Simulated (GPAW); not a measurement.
# Momentum dependence of losses in CdTe

CdTe, cubic, space group F4̄3m (No. 216), a = 6.410 Å. GPAW computed the loss function with PBE in the random-phase approximation, with local fields, on 9 × 9 × 9 k-points and with Lorentzian lines of 0.30 eV full width. Each curve belongs to one momentum that the fast electron hands over, and is widened by a Gaussian of 0.8 eV, much as a spectrometer would do.

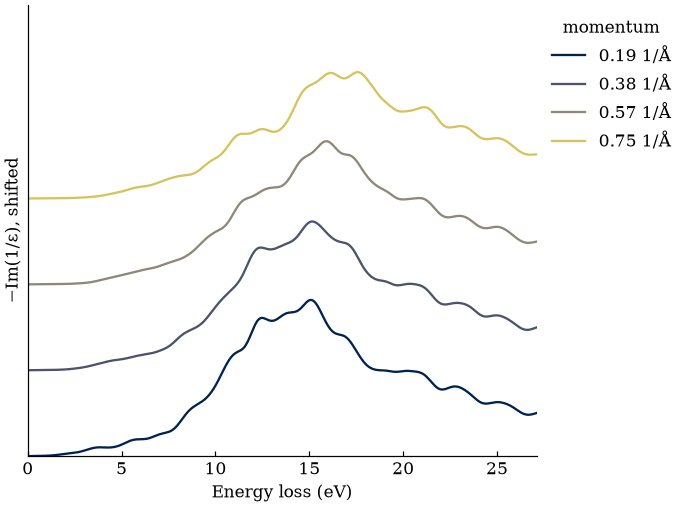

```
momentum (1/Å)  highest point (eV)  its height
          0.19                15.1        1.48
          0.38                15.2        1.41
          0.57                15.9        1.35
          0.75                17.6        1.19
```

The highest point moves up with momentum, from 15.1 to 17.6 eV. Such a step can come from weight that passes from one maximum to another, rather than from one excitation that shifts. The momentum points along a body diagonal of the cube.

Small ripples in the curves can come from the mesh.

Measured cost of this study's runs, whether or not they are used above (GPAW, PBE, CdTe, 2 atoms, cutoff 500 eV), all on 1 thread of Intel Xeon Platinum 8488C (Sapphire Rapids), shared host:

| run | k-mesh | local-field cutoff | wall time |
| --- | --- | --- | --- |
| SCF | 6×6×6 | – | 6 s |
| states at fixed density | 9×9×9 | – | 49 s |
| loss spectrum | 9×9×9 | 50 eV | 42 s |

Each time is that of one step. Some steps read the files of earlier runs, which need not all be listed here.
